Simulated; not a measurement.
System: MoSeS, space group P-3m1, 12 atoms in the cell.

```xyz
12
Lattice="3.2363 0.0000 0.0000 -1.6182 2.8027 0.0000 0.0000 0.0000 34.9418" Properties=species:S:1:pos:R:3 pbc="T T T"
Mo    0.0000    1.8685   25.2431
Mo    0.0000    1.8685    3.3065
Mo    1.6182    0.9342   31.6353
Mo    1.6182    0.9342    9.6987
Se    0.0000    1.8685   33.3170
Se    1.6182    0.9342    1.6248
Se    1.6182    0.9342    4.9877
Se    0.0000    1.8685   29.9541
S     0.0000    1.8685   11.2343
S     1.6182    0.9342   23.7074
S     1.6182    0.9342   26.7800
S     0.0000    1.8685    8.1617
```

Method: DFT, r2SCAN+rVV10, plane waves, PAW, no spin polarisation, 12×12×2 k mesh, 500 eV cutoff.

Predict the main features of the density of states.

There is a gap; over the k points computed it is 0.72 eV (indirect; the smallest direct gap is 0.82 eV). The upper group of valence states starts about 6.7 eV under the valence-band top, with a gap beneath it; it holds about 56 electrons a cell.

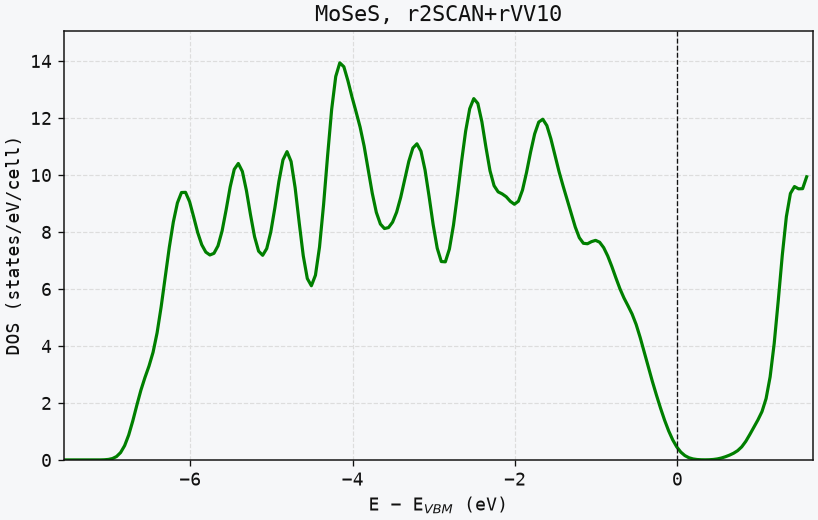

Density of states. Energies are counted from the top of the valence band. The curve is built from the levels of the k mesh with Gaussians 0.3 eV wide, which also blur the band edges.

Timing: the r2SCAN+rVV10 single point behind this (12 atoms in its input) took 51 s of wall time on 4 threads of Arm Neoverse V1, with a peak memory of 2.3 GiB. The command was `dft run input.yaml --threads 4 --pin off --max-ram 4608MiB --backend cpu --events-out ev --progress --plain --runs-dir out`. The host was shared, so the time is rough. The program was a development build.
